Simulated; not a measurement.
Single-point calculation, with input and output: Ba2HN

- system: Ba2HN (R-3m, 4 atoms in the cell)
- method: DFT, r2SCAN, plane waves, PAW, no spin polarisation

The structure derives from an entry of the Crystallography Open Database. The geometry comes from this level: r2SCAN. It belongs to a series of runs on one base structure; here: drawn settings.

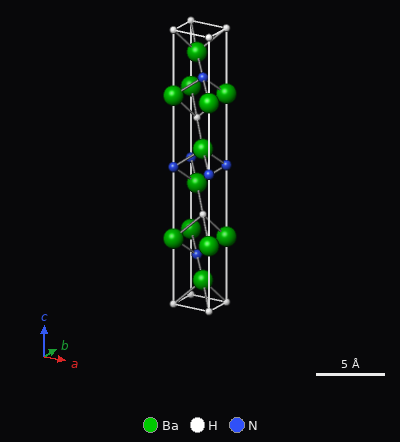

*The structure (ball-and-stick view of the cell 3 times as large as that of the calculation, set on its symmetry axes, seen slightly off an axis).*

Near neighbours in the crystal (not all of them lie inside the picture): Ba has 3 H at 3.03 Å and 3 N at 2.76 Å; H has 6 Ba at 3.03 Å; N has 6 Ba at 2.76 Å.

The input:
```yaml
crystal:
  lattice:
    - [2.003784619, 1.1568855892, 6.9064918993]
    - [-2.003784619, 1.1568855892, 6.9064918993]
    - [0.0, -2.3137711784, 6.9064918993]
  atoms:
    - { symbol: Ba, position: [0.2390812156, 0.2390812156, 0.2390812156] }
    - { symbol: Ba, position: [0.7609187844, 0.7609187844, 0.7609187844] }
    - { symbol: H, position: [0.0, 0.0, 0.0] }
    - { symbol: "N", position: [0.5, 0.5, 0.5] }
kpoints:
  mp_grid: { grid: [6, 6, 6] }
hamiltonian:
  xc: r2scan
scf:
  occupations: { method: fixed }
output:
  optics:
    e_range: [0, 30]
    de: 0.05
    sigma: 0.03
    scissors: 1.0
    scheme: gaussian
    bands: auto
    kdotp_interpolation: "off"
```

Hardware: 4 threads of Arm Neoverse V2, 24 GiB of memory available, shared host.

Launch command:
```bash
dft run input.yaml --threads 4 --pin off --max-ram 3686MiB --backend cpu --events-out ev --progress --plain --runs-dir out
```

The program's output:
```
basis.fft_grid_basis auto: the FFT boxes are laid along the combinations [[1, 0, -1], [0, 1, -1], [0, 0, 1]] of the cell's own vectors, 4.008, 4.008 and 7.284 Å long. The dense box has 30×30×54 points. Along the cell's own vectors, as sized, it would have 54×54×54, 3.24 times as many. Of the 12 symmetry operations that the crystal satisfies within crystal.symmetry.tolerance (time reversal apart; of a slab, those that keep its plane) the dense box along the cell's own vectors carries 12, and the one as laid loses 8 of those. basis.fft_grid_basis: typed keeps the cell's own vectors: state it where this run's energies or levels are differenced outside the engine with another run's, or held beside a run that keeps those vectors.
Engine: dft, aarch64-unknown-linux-gnu
Pseudopotentials: kind: paw
Pseudopotential: Ba, paw, valence charge 10, recommended cutoff 500 eV (meta_gga), Ba.paw
Pseudopotential: H, paw, valence charge 1, recommended cutoff 500 eV (meta_gga), H.paw
Pseudopotential: N, paw, valence charge 5, recommended cutoff 500 eV (meta_gga), N.paw
Functional definition: r2SCAN
  parameter k0 = 0.174
  parameter k1 = 0.065
  parameter a1 = 4.9479
  exchange = r2scan_x(k0 = k0, k1 = k1, a1 = a1)
  correlation = r2scan_c
Crystal: 4 atoms, lattice volume = 96.062 Å³
Basis set: ecut = 500 eV, 2497 PW (Γ), FFT grids on a1−a3, a2−a3, a3, exchange–correlation on 120×120×216 points (64 copies of the dense FFT grid, shifted against one another)
Bands: 17, of which v1, the nominal top of the filled ones, is band 13 counted from 1 (12 counted from 0)
Symmetry: 12 space group operations
Space group: R-3m (ITA 166), of the structure as read, at distance tolerance 4.6e-5 Å
k-points: 32 of 216
Non-local potential: Ba, projectors of the file, l = 0: 3, l = 1: 2, l = 2: 2, l = 3: 2
Non-local potential: H, projectors of the file, l = 0: 2, l = 1: 1
Non-local potential: N, projectors of the file, l = 0: 2, l = 1: 2, l = 2: 1
PAW form: soft (Blöchl's): semilocal exchange-correlation on the pseudo side does not see the compensation charge
PAW frozen core: Ba, regenerated for the run's functional (the file was generated under x = pbe(κ = 0.804, μ = 0.2195149727645171), c = pbe(β = 0.06672455060314922))
PAW frozen core: N, regenerated for the run's functional (the file was generated under x = pbe(κ = 0.804, μ = 0.2195149727645171), c = pbe(β = 0.06672455060314922))
PAW one-centre angular grid: Ba, 302 points (default); XC on 160 Gauss nodes
PAW one-centre angular grid: H, 302 points (default); XC on 160 Gauss nodes
PAW one-centre angular grid: N, 302 points (default); XC on 160 Gauss nodes
Initial density: superposition of atomic densities (neutral atoms: chi_scale 0, normalization atom), corrected by the library's trained network
Initial wavefunctions: pseudopotential atomic-orbital guess
Functional: x = r2scan, c = r2scan; τ floored in thin density (d = 2e-4 eV/Å³)
SCF iter   1: F=—  HF=-12332.210345 eV  |F-HF|=—  |Δ(HF+E_count)|=         —  Δρ=7.50e-3  dr2=1.08e-1  dr2_τ=6.26e-2  ethr=1.77e-3  ⟨swp⟩=5.0  Hψ=2725  notcnv=0  defer=63
preconditioner: auto → Resta (q_TF=auto, 2.194 Å⁻¹)  ε∞=3.3  [insulator: Δε(μ)=1.527 eV  Ē_g=11.635 eV  n_scr=22 (ndim 8)  ℏωp=17.8 eV  f_vac=0.000  ε∞_Penn≈3.3]
SCF iter   2: F=—  HF=-12332.350472 eV  |F-HF|=—  |Δ(HF+E_count)|=   1.40e-1  Δρ=5.00e-3  dr2=1.68e-2  dr2_τ=5.03e-3  ethr=4.15e-4  ⟨swp⟩=3.2  Hψ=1284  notcnv=0  defer=56
SCF iter   3: F=—  HF=-12332.348138 eV  |F-HF|=—  |Δ(HF+E_count)|=   2.33e-3  Δρ=1.82e-3  dr2=4.34e-3  dr2_τ=3.88e-4  ethr=6.48e-5  ⟨swp⟩=2.0  Hψ=769  notcnv=0  defer=64
SCF iter   4: F=—  HF=-12332.347597 eV  |F-HF|=—  |Δ(HF+E_count)|=   5.41e-4  Δρ=7.92e-4  dr2=5.75e-4  dr2_τ=3.13e-5  ethr=1.67e-5  ⟨swp⟩=2.0  Hψ=736  notcnv=0  defer=64
SCF iter   5: F=—  HF=-12332.347552 eV  |F-HF|=—  |Δ(HF+E_count)|=   4.52e-5  Δρ=2.04e-4  dr2=4.07e-5  dr2_τ=1.72e-6  ethr=2.21e-6  ⟨swp⟩=3.0  Hψ=1016  notcnv=0  defer=64
SCF iter   6: F=—  HF=-12332.347555 eV  |F-HF|=—  |Δ(HF+E_count)|=   2.36e-6  Δρ=3.29e-5  dr2=1.45e-6  dr2_τ=3.07e-8  ethr=1.56e-7  ⟨swp⟩=3.0  Hψ=982  notcnv=0  defer=33
SCF iter   7: F=—  HF=-12332.347555 eV  |F-HF|=—  |Δ(HF+E_count)|=   5.67e-8  Δρ=2.56e-6  dr2=8.97e-9  dr2_τ=1.58e-10  ethr=5.58e-9  ⟨swp⟩=3.0  Hψ=959  notcnv=0  defer=18
SCF iter   8: F=—  HF=-12332.347555 eV  |F-HF|=—  |Δ(HF+E_count)|=   2.86e-9  Δρ=3.70e-7  dr2=1.82e-10  dr2_τ=5.31e-12  ethr=3.45e-11  ⟨swp⟩=3.0  Hψ=956  notcnv=0  defer=18
SCF iter   9: F=-12332.347555 eV  HF=-12332.347555 eV  |F-HF|=5.46e-12  |Δ(HF+E_count)|=  9.64e-11  Δρ=5.32e-8  dr2=3.09e-12  dr2_τ=2.38e-13  ethr=1.00e-12  ⟨swp⟩=4.3  Hψ=2760  notcnv=0
SCF 1 converged in 9 iterations: F = -12332.347555 eV  dr2 = 3.09e-12
  greatest PAW one-centre occupation: 0.950 electrons in one spin orbital (limit 2), on the Ba atom at site 1 (counted from 0), in its partial waves of l = 0
NSCF: frozen V_eff on 32 k-points
NSCF: frozen V_eff on 1 k-points
NSCF: frozen V_eff on 1 k-points
NSCF: frozen V_eff on 1 k-points
output.optics: what the bands over the 62 summed would add to eps1, eps2 and the energy-loss function is held between a lower and an upper bound (22 Lanczos steps). eps1, eps2 and their loss function (loss_summed_bands) are given on every row as the summed bands alone make them. Along an axis, on a row where the two bounds hold the loss function to about 1 % of the greater of itself and 0.5 % of |1/eps|, its cell (loss_completed) is given, with the completed eps1 and eps2 that it is formed of (a cell that is left empty reads nan in the table and null in the record). The two bounds hold it so along every axis on 522 of the 529 rows up to 26.400 eV; on the other 7, the lowest at 26.000 eV, those cells are left empty along some axis; the steps ended with no reported row up to 25.825 eV left empty. On the 72 rows over 26.400 eV nothing is bounded, since the transitions into the bands left out begin about there (or, of a sum inside the cells of its k-points, the levels that a coarse mesh gives there end: a denser output.optics.nscf_kmesh lifts that): those cells are left empty. Raising spectra_wanted_up_to in output.optics.bands (a deck at auto types it in the place of auto) sums more bands, as far as basis.ecutwfc holds them, which as a rule lifts that energy. Under auto the run first worked up to 25.114 eV and, since the loss function's greatest value, with its upper flank down to half of it, did not stand under that energy, then up to 25.825 eV. The run works to bound the rows up to 25.825 eV and no higher ones: a peak of the loss function over that energy may be left empty with no warning. To have the run work for it, set output.optics.bands.spectra_wanted_up_to to a higher energy. perfect_screening_sum, loss_f_sum_n_eff and, beside carriers, perfect_screening_limit are those of loss_summed_bands: over the bounded function the two sums would run over rows that are not all bounded, and lack what the bands left out lay past the top of the energy grid. Bounded is said of the bands left out alone, which are those that the basis at basis.ecutwfc holds: it says nothing of that cutoff, of the k-point mesh, of what the sum inside its cells errs by (eps2_relative_error), of the factors of all_electron_strengths, nor of how far the SCF is converged
SCF converged after 9 iterations
Free energy (F): -12332.347555 eV
Harris-Foulkes:  -12332.347555 eV  (|F-HF|=5.46e-12)
Internal energy: -12332.347555 eV  (E = F + TS)
E sigma→0 (E₀):  -12332.347555 eV
Fermi energy:    7.691882 eV
--- Per-component energies (eV) ---
  E_band       = -93.450242
  E_kinetic    = 480.468945
  E_local      = -921.700777  (includes V_loc(G=0)·N_el)
  E_nonlocal   = 158.469019
  E_hartree    = 326.626028
  E_xc         = -384.180093
  E_vxc        = -394.181586  (∫ρ·V_xc dr)
  E_paw        = -10631.849293  (= ΣΔE_a)
  E_vpaw       = -89.805709  (= ΣTr[D̂ρ^β])
  E_aug_tail   = -0.000371  (compensation charges beyond the density's cutoff)
  E_vtau       = 20.048151  (kinetic-family band-sum trace: ∫τ·v_τ [+ j·A + Jᵃ·Aᵃ] dr)
  E_ewald      = -1360.292281
  E_core_change = 0.111267  (= ΣΔE_core)
  E_smearing   = -0.000000  (= −TS)
  E_closure    = 0.000000  (closes the sum)
  Σ components = -12332.347555   (vs F -12332.347555, Δ=0.00e0)
--- Band table (eV; the first three rows and the last of 32) ---
  k-point 0: bands = ["-20.1441", "-19.9601", "-6.3890", "-4.5148", "-4.5148", "-4.4497", "-4.3973", "-4.3973", "-2.8958", "4.6192", "6.2236", "6.9885", "6.9885", "11.1385", "11.2101", "11.6282", "11.6282"]
  k-point 1: bands = ["-20.1027", "-19.9420", "-6.3186", "-4.8782", "-4.7251", "-4.6040", "-4.4570", "-4.4318", "-2.7200", "4.6401", "6.5991", "7.1085", "7.2246", "10.4473", "11.0200", "11.4345", "11.9209"]
  k-point 2: bands = ["-20.0114", "-19.9123", "-6.3439", "-5.3309", "-5.0407", "-4.7587", "-4.5624", "-4.5165", "-2.7186", "4.9125", "6.9588", "7.2816", "7.3346", "9.7002", "10.6084", "11.3794", "12.2578"]
  k-point 31: bands = ["-20.1238", "-19.9816", "-6.2316", "-4.7794", "-4.4980", "-4.4980", "-4.4150", "-4.4150", "-2.7297", "4.5641", "6.7042", "7.0103", "7.0103", "9.7333", "11.3638", "11.7467", "11.7467"]
```

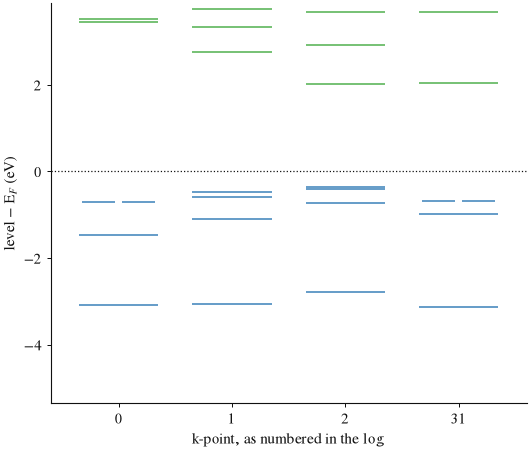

*Kohn–Sham levels near the Fermi level (dotted) at the few k-points that the log prints; levels within 0.02 eV of each other stand side by side.*

Among these points the highest filled and lowest empty levels are 2.37 eV apart; the gap on the full mesh, 1.35 eV, has an edge at a point that isn't printed.

Results in brief:

- outcome: converged
- space group (tolerance 0.01 Å): R-3m (166)
- electrons treated: 26
- free energy: −12332.3476 eV
- Fermi energy: 7.692 eV
- gap on the k-point mesh: 1.35 eV
- wall time: 15 s (CPU time 58 s)
- peak memory: 0.65 GiB

Remarks:

Settings chosen away from the usual ones: drawn settings.
